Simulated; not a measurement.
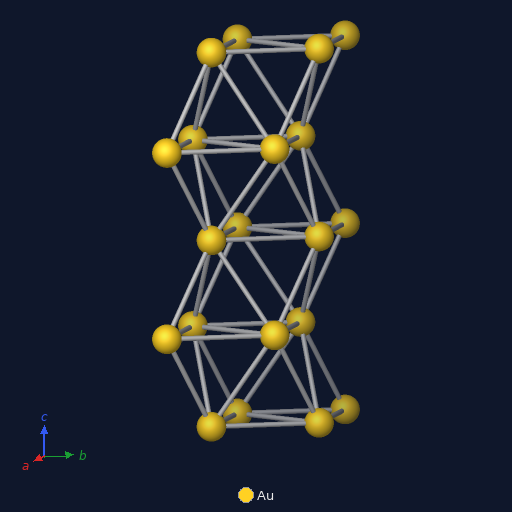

System: N on a slab of content Au. The picture shows the clean slab (repeated in the plane, vacuum cut away).

The given structure:
```yaml
crystal:
  lattice:
    - [2.86520, 0.00000, 0.00000]
    - [-1.43260, 2.48130, 0.00000]
    - [0.00000, 0.00000, 26.58120]
  atoms:
    - { symbol: Au, position: [0.33333, 0.66667, 0.31978] }
    - { symbol: Au, position: [0.66667, 0.33333, 0.40989] }
    - { symbol: Au, position: [0.33333, 0.66667, 0.49989] }
    - { symbol: Au, position: [0.66667, 0.33333, 0.58996] }
    - { symbol: Au, position: [0.33333, 0.66667, 0.68151] }
```

Calculation: adsorption at several starting sites on a slab cut from the named crystal, one adsorbate a surface cell, the lower planes held, the adsorption energy counts from the clean slab and the free, spin-polarised adsorbate, negative where bound, plane waves with PAW datasets, Γ-centred k mesh. Level: PBEsol, no spin polarisation.

```csv
setting,value
crystal formula,Au
crystal space group number,194
Miller index h,0
Miller index k,0
Miller index l,1
top plane,Au
bottom plane,Au
planes,5
surface cell,"(1, 1)"
slab thickness as cut,9.58 Å
vacuum,17 Å
surface area,7.109 Å²
wave cutoff,420 eV
k mesh,12×12×1
occupations,Gaussian
smearing width,0.1 eV
boundary,dipole corrected
adsorbate,N
```

Sites are named by a rule of distances and placed in fractions of the cell vectors a and b; the slab's top layers relax too; key: 1 = top site at (0.33, 0.67); 2 = hollow site at (0.00, 0.00); 3 = bridge site at (0.83, 0.67).

What does the calculation give for the adsorption energy of each starting site?

The adsorbate slid sideways from no. 3 (by 0.8 Å). Among these starts the lowest are no. 2 and no. 3, which are equal within what the calculation resolves; no. 1 is 0.887 eV higher.

```csv
starting site,adsorption energy (eV),height over highest slab atom (Å),lateral move (Å),dipole change (e Å)
no. 1,-0.979,1.913,0.00,-0.091
no. 2,-1.866,1.215,0.00,-0.044
no. 3,-1.866,1.217,0.83,-0.044
```

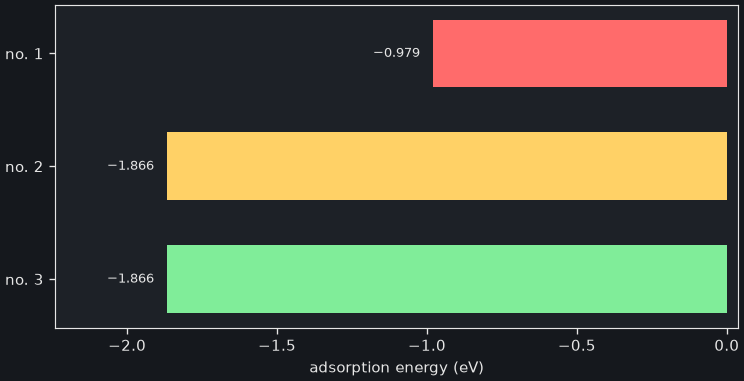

Limits of the calculation: open-shell adsorbate run without spin; xc potential rough in thin density.

Time and hardware: 4 timed runs behind this (PBEsol relaxation; inputs of 5 to 6 atoms) took 62 s to 9.2 min of wall time each, on one thread of Intel Xeon Platinum 8259CL (Skylake/Cascade Lake). Launch command: `dft run input.yaml --threads 1 --pin off --max-ram 2560MiB --backend cpu --events-out ev --progress --plain --runs-dir out`. The hosts were shared with other jobs. The program was a development build.
